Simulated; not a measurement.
# SiB5: a trial structure relaxed, part 2 of 2

The task: take a trial cell of SiB5 to zero force and stress.

DFT PBE, scalar-relativistic, plane waves, PAW. Earlier steps stand in the parts before.

## 4. Relaxation on the finer mesh

The end of the coarse run is made exact in the group found at a tolerance of 0.06 Å and reduced to its primitive cell.

input.yaml

```yaml
crystal:
  lattice:
    - [0.0, 2.7877992008, 2.7877992008]
    - [2.7877992008, 0.0, 2.7877992008]
    - [2.7877992008, 2.7877992008, 0.0]
  atoms:
    - { symbol: Si, position: [0.0, 0.0, 0.0] }
    - { symbol: B, position: [0.75, 0.75, 0.75] }
    - { symbol: B, position: [0.379817783, 0.379817783, 0.860546651] }
    - { symbol: B, position: [0.379817783, 0.860546651, 0.379817783] }
    - { symbol: B, position: [0.379817783, 0.379817783, 0.379817783] }
    - { symbol: B, position: [0.860546651, 0.379817783, 0.379817783] }
basis:
  ecutwfc: 420
kpoints:
  mp_grid: { grid: [12, 12, 12] }
hamiltonian:
  xc: pbe
scf:
  occupations: { method: gaussian, width: 0.1 }
output:
  forces: true
  stress: true
  eigenvalues: true
  write_density: true
  write_potential: true
  elf: true
  volumetric_format: npy
relax:
  adjacent_minimum: "off"
  f_tol: 0.01
  max_steps: 80
  cell: { stress_tol: 0.05 }
```

On the command line:

```console
$ dft run input.yaml --threads 1 --pin off --max-ram 2560MiB --backend cpu --events-out ev --progress --plain --runs-dir out
```

The program printed:

```text
Warning: RAYON_NUM_THREADS=1 ignored (pool sized by the plan → 1); use --threads N
Engine: dft, aarch64-unknown-linux-gnu
Pseudopotentials: kind: paw
Pseudopotential: Si, paw, valence charge 4, recommended cutoff 420 eV (normal), Si.paw
Pseudopotential: B, paw, valence charge 3, recommended cutoff 420 eV (normal), B.paw
Functional definition: PBE
  parameter kappa = 0.804
  parameter beta = 0.06672455060314922
  exchange = pbe_x(kappa = kappa, mu = beta*pi^2/3)
  correlation = pbe_c(beta = beta)
Crystal: 6 atoms, lattice volume = 43.333 Å³
Basis set: ecut = 420 eV, 869 PW (Γ), exchange–correlation on 54×54×54 points (8 copies of the dense FFT grid, shifted against one another)
Bands: 16, of which v1, the nominal top of the filled ones, is band 10 counted from 1 (9 counted from 0)
Symmetry: 24 space group operations
Space group: F-43m (ITA 216), of the structure as read, at distance tolerance 3.5e-5 Å
k-points: 72 of 1728 (time reversal used)
Non-local potential: Si, projectors of the file, l = 0: 2, l = 1: 2, l = 2: 2
Non-local potential: B, projectors of the file, l = 0: 2, l = 1: 2, l = 2: 1
PAW form: soft (Blöchl's): semilocal exchange-correlation on the pseudo side does not see the compensation charge
PAW one-centre angular grid: Si, 110 points (default); XC on 64 Gauss nodes
PAW one-centre angular grid: B, 110 points (default); XC on 64 Gauss nodes
Initial density: superposition of atomic densities (neutral atoms: chi_scale 0, normalization atom), corrected by the library's trained network
Initial wavefunctions: pseudopotential atomic-orbital guess
Functional: x = pbe(κ = 0.804, μ = 0.2195149727645171), c = pbe(β = 0.06672455060314922)
SCF iter   1: F=—  HF=-1406.565967 eV  |F-HF|=—  |Δ(HF+E_count)|=         —  Δρ=6.24e-3  dr2=1.87e-2  ethr=1.77e-3  ⟨swp⟩=5.6  Hψ=6080  notcnv=0  defer=1
preconditioner: auto → Kerker (q_TF=auto, 2.378 Å⁻¹)  [metal: Δε(μ)=0.030 eV  Ē_g=10.825 eV  σ=0.100 eV  W_gap=0.17  n_scr=14 (ndim 8)  ℏωp=24.6 eV  f_vac=0.000  D(μ)=1.82/eV (n_scr^D=14)]
SCF iter   2: F=—  HF=-1406.562353 eV  |F-HF|=—  |Δ(HF+E_count)|=   3.61e-3  Δρ=3.56e-3  dr2=5.39e-3  ethr=9.85e-5  ⟨swp⟩=1.0  Hψ=1728  notcnv=0  defer=1
SCF iter   3: F=—  HF=-1406.560795 eV  |F-HF|=—  |Δ(HF+E_count)|=   1.56e-3  Δρ=3.87e-4  dr2=6.19e-5  ethr=2.84e-5  ⟨swp⟩=2.4  Hψ=1709  notcnv=0  defer=1
SCF iter   4: F=—  HF=-1406.560763 eV  |F-HF|=—  |Δ(HF+E_count)|=   3.28e-5  Δρ=8.01e-5  dr2=1.99e-6  ethr=3.26e-7  ⟨swp⟩=2.3  Hψ=1715  notcnv=0  defer=1
iter 5 did not close the SCF: its close was put off for the readings that it lacked (scf_convergence_deferred on its scf_iter line)
SCF iter   5: F=-1406.560762 eV  HF=-1406.560762 eV  |F-HF|=3.47e-9  |Δ(HF+E_count)|=   7.78e-7  Δρ=6.29e-6  dr2=1.21e-8  ethr=1.05e-8  ⟨swp⟩=2.1  Hψ=1741  notcnv=0  defer=1
SCF iter   6: F=-1406.560762 eV  HF=-1406.560762 eV  |F-HF|=1.09e-11  |Δ(HF+E_count)|=   1.53e-9  Δρ=6.21e-7  dr2=8.37e-11  ethr=6.39e-11  ⟨swp⟩=7.3  Hψ=6325  notcnv=0
SCF 1 converged in 6 iterations: F = -1406.560762 eV  dr2 = 8.37e-11
relax step   1: F+E_penalty+E_count = -1406.56076174 eV  Δ(F+E_penalty+E_count) = +0.000e0 eV  max|allowed force component| = 1.244e-1 eV/Å  Δτ_max = 0.0000 Å  P = -1.468 GPa  Ω = 43.333 Å³  (6 SCF iters, dr2 threshold 1.00e-7 eV, accepted)
Crystal: 6 atoms, lattice volume = 43.150 Å³
Initial density: handed on by an earlier stage of this run
Initial wavefunctions: those handed on with the density
iter 1 solved again at ethr=1.97e-6 eV; its pass at ethr=3.10e-3 eV (dr2=3.74e-4 eV) is discarded
SCF iter   1: F=—  HF=-1406.564986 eV  |F-HF|=—  |Δ(HF+E_count)|=         —  Δρ=6.85e-4  dr2=3.82e-4  ethr=1.97e-6  ⟨swp⟩=1.1  Hψ=6304  notcnv=0
preconditioner: auto → Kerker (q_TF=auto, 2.380 Å⁻¹)  [metal: Δε(μ)=0.014 eV  Ē_g=10.858 eV  σ=0.100 eV  W_gap=0.08  n_scr=14 (ndim 8)  ℏωp=24.6 eV  f_vac=0.000  D(μ)=1.78/eV (n_scr^D=14)]
SCF iter   2: F=—  HF=-1406.564872 eV  |F-HF|=—  |Δ(HF+E_count)|=   1.14e-4  Δρ=3.73e-4  dr2=1.13e-4  ethr=1.97e-6  ⟨swp⟩=1.0  Hψ=1152  notcnv=0
SCF iter   3: F=-1406.564827 eV  HF=-1406.564828 eV  |F-HF|=2.80e-7  |Δ(HF+E_count)|=   4.46e-5  Δρ=3.19e-5  dr2=4.86e-7  ethr=3.16e-9  ⟨swp⟩=7.9  Hψ=8839  notcnv=0
SCF 2 converged in 3 iterations: F = -1406.564827 eV  dr2 = 4.86e-7
relax step   2: F+E_penalty+E_count = -1406.56482745 eV  Δ(F+E_penalty+E_count) = -4.066e-3 eV  max|allowed force component| = 1.085e-1 eV/Å  Δτ_max = 0.0031 Å  P = -0.795 GPa  Ω = 43.150 Å³  energy of the carried Pulay correction = +2.971e-4 eV  (3 SCF iters, dr2 threshold 6.00e-7 eV, accepted)
Crystal: 6 atoms, lattice volume = 42.937 Å³
iter 1 solved again at ethr=9.89e-5 eV; its pass at ethr=3.10e-3 eV (dr2=1.88e-2 eV) is discarded
SCF iter   1: F=—  HF=-1406.578335 eV  |F-HF|=—  |Δ(HF+E_count)|=         —  Δρ=4.80e-3  dr2=1.91e-2  ethr=9.89e-5  ⟨swp⟩=1.0  Hψ=7080  notcnv=0
preconditioner: auto → Kerker (q_TF=auto, 2.382 Å⁻¹)  [metal: Δε(μ)=0.006 eV  Ē_g=10.900 eV  σ=0.100 eV  W_gap=0.04  n_scr=14 (ndim 8)  ℏωp=24.7 eV  f_vac=0.000  D(μ)=1.76/eV (n_scr^D=14)]
SCF iter   2: F=—  HF=-1406.573345 eV  |F-HF|=—  |Δ(HF+E_count)|=   4.99e-3  Δρ=2.67e-3  dr2=5.96e-3  ethr=9.89e-5  ⟨swp⟩=1.0  Hψ=1152  notcnv=0
SCF iter   3: F=—  HF=-1406.570988 eV  |F-HF|=—  |Δ(HF+E_count)|=   2.36e-3  Δρ=1.74e-4  dr2=7.50e-6  ethr=3.14e-5  ⟨swp⟩=2.3  Hψ=1734  notcnv=0
SCF iter   4: F=—  HF=-1406.570976 eV  |F-HF|=—  |Δ(HF+E_count)|=   1.19e-5  Δρ=3.91e-5  dr2=3.34e-7  ethr=3.16e-9  ⟨swp⟩=10.4  Hψ=9368  notcnv=0
SCF iter   5: F=-1406.570976 eV  HF=-1406.570976 eV  |F-HF|=2.18e-9  |Δ(HF+E_count)|=   8.77e-9  Δρ=4.42e-6  dr2=5.66e-9  ethr=1.76e-9  ⟨swp⟩=5.5  Hψ=5949  notcnv=0
SCF 3 converged in 5 iterations: F = -1406.570976 eV  dr2 = 5.66e-9
relax step   3: F+E_penalty+E_count = -1406.57097605 eV  Δ(F+E_penalty+E_count) = -6.149e-3 eV  max|allowed force component| = 3.758e-2 eV/Å  Δτ_max = 0.0208 Å  P = -0.419 GPa  Ω = 42.937 Å³  energy of the carried Pulay correction = +6.459e-4 eV  (5 SCF iters, dr2 threshold 6.00e-7 eV, accepted)
Crystal: 6 atoms, lattice volume = 42.846 Å³
iter 1 solved again at ethr=6.42e-6 eV; its pass at ethr=3.10e-3 eV (dr2=1.22e-3 eV) is discarded
SCF iter   1: F=—  HF=-1406.572383 eV  |F-HF|=—  |Δ(HF+E_count)|=         —  Δρ=1.23e-3  dr2=1.25e-3  ethr=6.42e-6  ⟨swp⟩=1.0  Hψ=6303  notcnv=0
preconditioner: auto → Kerker (q_TF=auto, 2.382 Å⁻¹)  [metal: Δε(μ)=0.017 eV  Ē_g=10.926 eV  σ=0.100 eV  W_gap=0.09  n_scr=14 (ndim 8)  ℏωp=24.7 eV  f_vac=0.000  D(μ)=1.71/eV (n_scr^D=14)]
SCF iter   2: F=—  HF=-1406.572058 eV  |F-HF|=—  |Δ(HF+E_count)|=   3.25e-4  Δρ=6.84e-4  dr2=3.88e-4  ethr=6.42e-6  ⟨swp⟩=1.0  Hψ=1156  notcnv=0
SCF iter   3: F=—  HF=-1406.571889 eV  |F-HF|=—  |Δ(HF+E_count)|=   1.70e-4  Δρ=4.43e-5  dr2=5.61e-7  ethr=2.04e-6  ⟨swp⟩=2.3  Hψ=1731  notcnv=0
SCF iter   4: F=-1406.571889 eV  HF=-1406.571889 eV  |F-HF|=3.34e-9  |Δ(HF+E_count)|=   6.20e-8  Δρ=8.47e-6  dr2=1.52e-8  ethr=2.31e-9  ⟨swp⟩=9.2  Hψ=7886  notcnv=0
SCF 4 converged in 4 iterations: F = -1406.571889 eV  dr2 = 1.52e-8
relax step   4: F+E_penalty+E_count = -1406.57188886 eV  Δ(F+E_penalty+E_count) = -9.128e-4 eV  max|allowed force component| = 7.364e-4 eV/Å  Δτ_max = 0.0050 Å  P = +0.095 GPa  Ω = 42.846 Å³  energy of the carried Pulay correction = +7.961e-4 eV  (4 SCF iters, dr2 threshold 4.39e-7 eV, accepted)
Crystal: 6 atoms, lattice volume = 42.868 Å³
iter 1 solved again at ethr=1.33e-8 eV; its pass at ethr=3.10e-3 eV (dr2=2.52e-6 eV) is discarded
SCF iter   1: F=—  HF=-1406.571874 eV  |F-HF|=—  |Δ(HF+E_count)|=         —  Δρ=5.55e-5  dr2=2.55e-6  ethr=1.33e-8  ⟨swp⟩=1.0  Hψ=6304  notcnv=0
preconditioner: auto → Kerker (q_TF=auto, 2.382 Å⁻¹)  [metal: Δε(μ)=0.013 eV  Ē_g=10.921 eV  σ=0.100 eV  W_gap=0.07  n_scr=14 (ndim 8)  ℏωp=24.7 eV  f_vac=0.000  D(μ)=1.72/eV (n_scr^D=14)]
SCF iter   2: F=—  HF=-1406.571859 eV  |F-HF|=—  |Δ(HF+E_count)|=   1.52e-5  Δρ=2.71e-5  dr2=5.63e-7  ethr=1.33e-8  ⟨swp⟩=1.0  Hψ=1154  notcnv=0
SCF iter   3: F=-1406.571859 eV  HF=-1406.571859 eV  |F-HF|=7.23e-9  |Δ(HF+E_count)|=   2.02e-7  Δρ=4.69e-6  dr2=1.09e-8  ethr=1.19e-10  ⟨swp⟩=5.8  Hψ=6177  notcnv=0
SCF 5 converged in 3 iterations: F = -1406.571859 eV  dr2 = 1.09e-8
relax step   5: F+E_penalty+E_count = -1406.57185888 eV  Δ(F+E_penalty+E_count) = +2.997e-5 eV  max|allowed force component| = 1.128e-4 eV/Å  Δτ_max = 0.0002 Å  P = -0.004 GPa  Ω = 42.868 Å³  energy of the carried Pulay correction = +7.594e-4 eV  (3 SCF iters, dr2 threshold 2.25e-8 eV, accepted)
Initial wavefunctions: pseudopotential atomic-orbital guess (no wavefunctions were taken with the density)
iter 1 solved again at ethr=7.66e-8 eV; its pass at ethr=3.10e-3 eV (dr2=1.46e-5 eV) is discarded
SCF iter   1: F=—  HF=-1406.571136 eV  |F-HF|=—  |Δ(HF+E_count)|=         —  Δρ=2.81e-5  dr2=4.32e-8  ethr=7.66e-8  ⟨swp⟩=3.0  Hψ=8745  notcnv=0
SCF iter   2: F=—  HF=-1406.571120 eV  |F-HF|=—  |Δ(HF+E_count)|=   1.58e-5  Δρ=1.53e-5  dr2=1.33e-8  ethr=2.27e-10  ⟨swp⟩=2.6  Hψ=1874  notcnv=0
SCF iter   3: F=—  HF=-1406.571120 eV  |F-HF|=—  |Δ(HF+E_count)|=   5.16e-8  Δρ=6.50e-7  dr2=1.22e-10  ethr=6.98e-11  ⟨swp⟩=2.0  Hψ=1766  notcnv=0
SCF iter   4: F=-1406.571120 eV  HF=-1406.571120 eV  |F-HF|=9.09e-13  |Δ(HF+E_count)|=  1.46e-11  Δρ=1.09e-7  dr2=2.58e-12  ethr=1.00e-12  ⟨swp⟩=5.2  Hψ=4382  notcnv=0
SCF 6 converged in 4 iterations: F = -1406.571120 eV  dr2 = 2.58e-12
relax step   6: F+E_penalty+E_count = -1406.57112042 eV  Δ(F+E_penalty+E_count) = +7.385e-4 eV  max|allowed force component| = 9.870e-5 eV/Å  Δτ_max = 0.0000 Å  P = -0.032 GPa  Ω = 42.868 Å³  stress off target by 3.20e-2 GPa  SCF on the basis re-selected at this cell (its energy is not comparable with the rows above)  (4 SCF iters)
basis re-selected at this cell: Δ(F+E_penalty+E_count) = +7.385e-4 eV, ΔP = -0.028 GPa vs the last step (what re-selecting the basis moved, of the pressure what is left beyond the Pulay correction that the steps carried, after the strain that the cell walked since its last selection, with what the two solves' SCF thresholds leave and, on support functions, any second-order correction that the steps lacked; it is no measure of the basis error at this ecutwfc). This SCF's stress stands 3.20e-2 GPa from its target on what of the cell is left free (relax.cell.stress_tol is 5.00e-2 GPa) and its largest allowed force component is 9.87e-5 eV/Å (relax.f_tol is 1.00e-2 eV/Å): within both
SCF converged after 4 iterations
Free energy (F): -1406.571120 eV
Harris-Foulkes:  -1406.571120 eV  (|F-HF|=9.09e-13)
Internal energy: -1406.562539 eV  (E = F + TS)
E sigma→0 (E₀):  -1406.566830 eV
Entropy (-TS):   -0.008581 eV (-1.430 meV/atom)
Fermi energy:    13.622718 eV
--- Per-component energies (eV) ---
  E_band       = 117.374708
  E_kinetic    = 281.949072
  E_local      = -5.852665  (includes V_loc(G=0)·N_el)
  E_nonlocal   = 83.135176
  E_hartree    = 6.658790
  E_xc         = -217.976623
  E_vxc        = -240.727238  (∫ρ·V_xc dr)
  E_paw        = -904.201888  (= ΣΔE_a)
  E_vpaw       = -14.447213  (= ΣTr[D̂ρ^β])
  E_aug_tail   = -0.000005  (compensation charges beyond the density's cutoff)
  E_ewald      = -650.274397
  E_smearing   = -0.008581  (= −TS)
  E_closure    = 0.000000  (closes the sum)
  Σ components = -1406.571120   (vs F -1406.571120, Δ=0.00e0)
--- Forces (eV/Å), atoms counted from 1 ---
  atom   1  Si    -0.00000000    -0.00000000    -0.00000000
  atom   2  B      0.00000000    -0.00000000    -0.00000000
  atom   3  B      0.00009870     0.00009870    -0.00009870
  atom   4  B      0.00009870    -0.00009870     0.00009870
  atom   5  B     -0.00009870    -0.00009870    -0.00009870
  atom   6  B     -0.00009870     0.00009870     0.00009870
  max |Σ_I F_I| component: 2.58e-16 eV/Å
--- Stress (GPa, compression-positive) ---
       -0.032044      -0.000000      -0.000000
       -0.000000      -0.032044      -0.000000
       -0.000000      -0.000000      -0.032044
  P = ⅓ Tr σ = -0.0320 GPa (-0.320 kbar)
--- Band table (eV; the first three rows and the last of 72) ---
  k-point 0: bands = ["-4.4178", "4.4175", "6.4503", "6.4503", "6.4503", "9.4421", "9.4421", "9.4421", "9.7725", "10.6410", "10.6410", "13.5560", "13.5560", "13.5560", "14.1871", "22.8646"]
  k-point 1: bands = ["-4.3330", "4.2590", "5.7690", "6.3940", "6.3940", "9.5413", "9.5413", "9.6529", "10.3521", "10.3521", "10.4586", "13.1067", "14.0894", "14.0894", "14.9791", "22.4684"]
  k-point 2: bands = ["-4.0790", "3.5118", "4.9951", "6.2758", "6.2758", "9.2209", "9.2209", "9.7317", "10.4722", "10.4722", "11.6464", "13.3031", "15.2515", "15.2515", "16.2071", "21.4786"]
  k-point 71: bands = ["0.0592", "0.3251", "0.9172", "1.3111", "7.4426", "7.5623", "9.9177", "10.0217", "15.1834", "15.9390", "16.0515", "16.5504", "16.8093", "17.7292", "18.7201", "19.6444"]
--- Relaxed structure (5 steps of the walk, 5 accepted, 1 SCFs on fresh bases) ---
  F+E_penalty+E_count = -1406.57112042 eV   max|allowed force component| = 9.870e-5 eV/Å   (the final SCF, on the basis selected at the relaxed cell)
  cell:  # Å, volume = 42.8682 Å³
    - [3.077434594523656e-32, 2.777804778334307, 2.777804778334307]
    - [2.777804778334307, 2.628091969569707e-32, 2.777804778334307]
    - [2.777804778334307, 2.777804778334307, 1.2263869636361355e-32]
  atoms:
    - { symbol: Si, position: [-1.944548538815808e-19, 2.5927313850877232e-20, 1.2963656925438743e-19] }
    - { symbol: B, position: [0.75, 0.75, 0.75] }
    - { symbol: B, position: [0.37788180050991255, 0.37788180050991255, 0.8663545984702625] }
    - { symbol: B, position: [0.37788180050991255, 0.8663545984702625, 0.3778818005099125] }
    - { symbol: B, position: [0.37788180050991255, 0.37788180050991255, 0.37788180050991255] }
    - { symbol: B, position: [0.8663545984702625, 0.37788180050991255, 0.3778818005099125] }
```

It took 30 s on 1 thread of Arm Neoverse V2, shared host; peak memory 0.35 GiB.

Step by step:

| step | energy from step 1 (eV/cell) | largest force component (eV/Å) | pressure (GPa) | volume (Å³) |
| --- | --- | --- | --- | --- |
| 1 | 0.0000 | 0.1244 | -1.47 | 43.33 |
| 2 | -0.0041 | 0.1085 | -0.80 | 43.15 |
| 3 | -0.0102 | 0.0376 | -0.42 | 42.94 |
| 4 | -0.0111 | 0.0007 | 0.09 | 42.85 |
| 5 | -0.0111 | 0.0001 | 0.00 | 42.87 |
| 6 | -0.0104 | 0.0001 | -0.03 | 42.87 |

Step 1 is the start. Step 6 repeats the geometry before it on a plane-wave basis chosen anew for that cell, so its energy need not be comparable with the rows above.

Lengths and angles in the start's conventional setting:

|  | before | after | change |
| --- | --- | --- | --- |
| a (Å) | 5.576 | 5.556 | -0.4 % |
| b (Å) | 5.576 | 5.556 | -0.4 % |
| c (Å) | 5.576 | 5.556 | -0.4 % |
| volume (Å³/atom) | 7.22 | 7.14 | -1.1 % |
| shortest distance (Å) | 1.895 | 1.919 | +1.2 % |
| space group (0.01 Å) | F-43m | F-43m | same |

The run keeps the 24 symmetry operations of the start, so it could not have lowered the symmetry.

Axes a, b and c in the maps are those of this run's conventional cell (a, b, c = 5.556, 5.556, 5.556 Å).

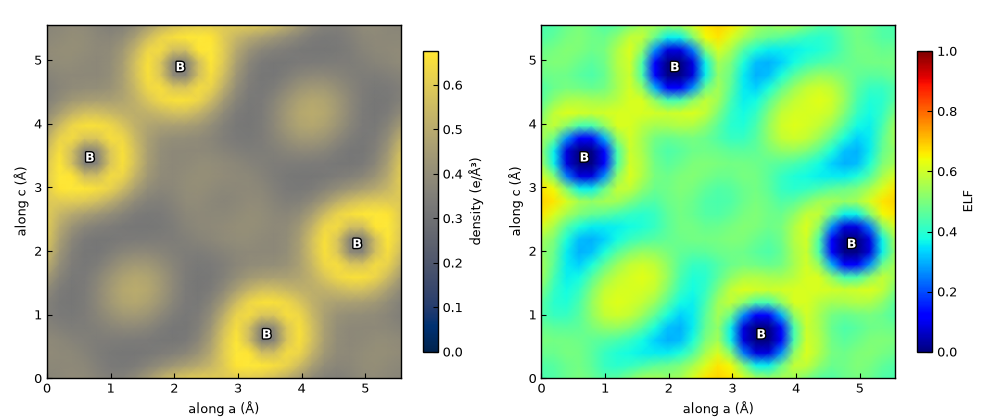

Density (left) and ELF (right) in a lattice plane of the grid's cell (edges 5.56 and 5.56 Å, at 0.122 of the third edge), which holds B. Only atoms in the plane are labelled. Both are smooth fields of the valence electrons: close to the nuclei they are not physical.

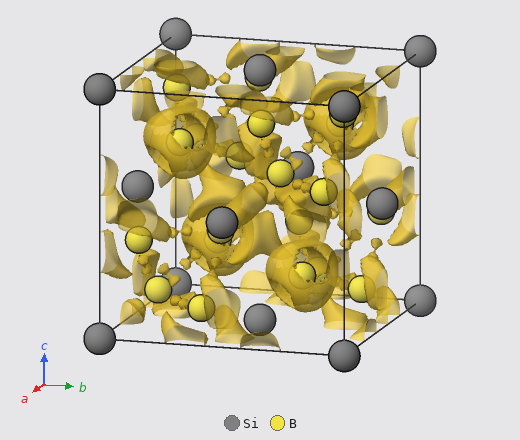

Surface of ELF = 0.62, drawn in one cell.

Maxima of ELF outside the ion cores: 0.70 on the B–B line, 1.0 Å from B; 0.68 in the shell around B, 0.7 Å from B; 0.60 beside Si, off the lines to its neighbours, 1.0 Å from Si.

## 5. Changed: occupations.width 0.15, mixing.algorithm broyden, mixing.beta 0.5, mixing.ndim 4

Changes to input.yaml since step 4:

```diff
@@ -19,11 +19,8 @@
 scf:
-  occupations: { method: gaussian, width: 0.1 }
+  occupations: { method: gaussian, width: 0.15 }
+  mixing: { algorithm: broyden, beta: 0.5, ndim: 4 }
 output:
   forces: true
+  eigenvalues: true
   stress: true
-  eigenvalues: true
-  write_density: true
-  write_potential: true
-  elf: true
-  volumetric_format: npy
 relax:
```

On the command line:

```console
$ dft run input.yaml --threads 1 --pin off --max-ram 2560MiB --backend cpu --events-out ev --progress --plain --runs-dir out
```

The program printed (excerpt; [...] marks lines left out):

```text
Warning: RAYON_NUM_THREADS=1 ignored (pool sized by the plan → 1); use --threads N
[...]
[... 4 set-up lines as earlier in the session ...]
[...]
Crystal: 6 atoms, lattice volume = 43.333 Å³
Basis set: ecut = 420 eV, 869 PW (Γ), exchange–correlation on 54×54×54 points (8 copies of the dense FFT grid, shifted against one another)
Bands: 16, of which v1, the nominal top of the filled ones, is band 10 counted from 1 (9 counted from 0)
[... 2 set-up lines as earlier in the session ...]
k-points: 72 of 1728 (time reversal used)
[...]
--- Relaxed structure (5 steps of the walk, 5 accepted, 1 SCFs on fresh bases) ---
  F+E_penalty+E_count = -1406.57610891 eV   max|allowed force component| = 9.394e-5 eV/Å   (the final SCF, on the basis selected at the relaxed cell)
  cell:  # Å, volume = 42.8806 Å³
    - [3.821031893682244e-35, 2.778073611800107, 2.778073611800107]
    - [2.778073611800107, -2.3171206912832706e-32, 2.778073611800107]
    - [2.778073611800107, 2.778073611800107, -1.0802191265383882e-32]
  atoms:
    - { symbol: Si, position: [1.4908205464254562e-19, 9.722742694079053e-20, -6.02810047032901e-19] }
    - { symbol: B, position: [0.75, 0.75, 0.75] }
    - { symbol: B, position: [0.3778712173017689, 0.3778712173017689, 0.8663863480946936] }
    - { symbol: B, position: [0.3778712173017689, 0.8663863480946936, 0.377871217301769] }
    - { symbol: B, position: [0.3778712173017689, 0.3778712173017689, 0.3778712173017689] }
    - { symbol: B, position: [0.8663863480946936, 0.3778712173017689, 0.377871217301769] }
```

It took 28 s on 1 thread of Arm Neoverse V2, shared host; peak memory 0.34 GiB.

```tsv
run	ending	energy change	pressure (GPa)	gap (eV)	force (eV/Å)	cycles	time
step 4	converged	0	0.0	0.00	0.00	-	30 s
variant	converged	-0.1 meV/atom (σ→0)	0.0	0.00	0.00	-	28 s
```

Changing the smearing and mixing leaves the energy as it was (-0.1 meV/atom).

## 6. Results

This closing draws on all 2 parts. Changes of volume or cell count from the first structure of part 1.

```
                              quantity                                                                      value
symmetry at the end (tolerance 0.05 Å)                                                space group F-43m (No. 216)
                     conventional cell  a = 5.556 Å, b = 5.556 Å, c = 5.556 Å, α = 90.00°, β = 90.00°, γ = 90.00°
                                volume                                                               7.14 Å³/atom
              energy over the elements                                                              +1.47 eV/atom
                       gap on the mesh                                                               none (metal)
```

The space group F-43m (No. 216) is kept, and the volume per atom shrinks by 15.3 % from the first guess. The formation energy is positive, so the separate elements lie lower. No finished test with a distortion of lower symmetry is shown, so the end may be a saddle point.
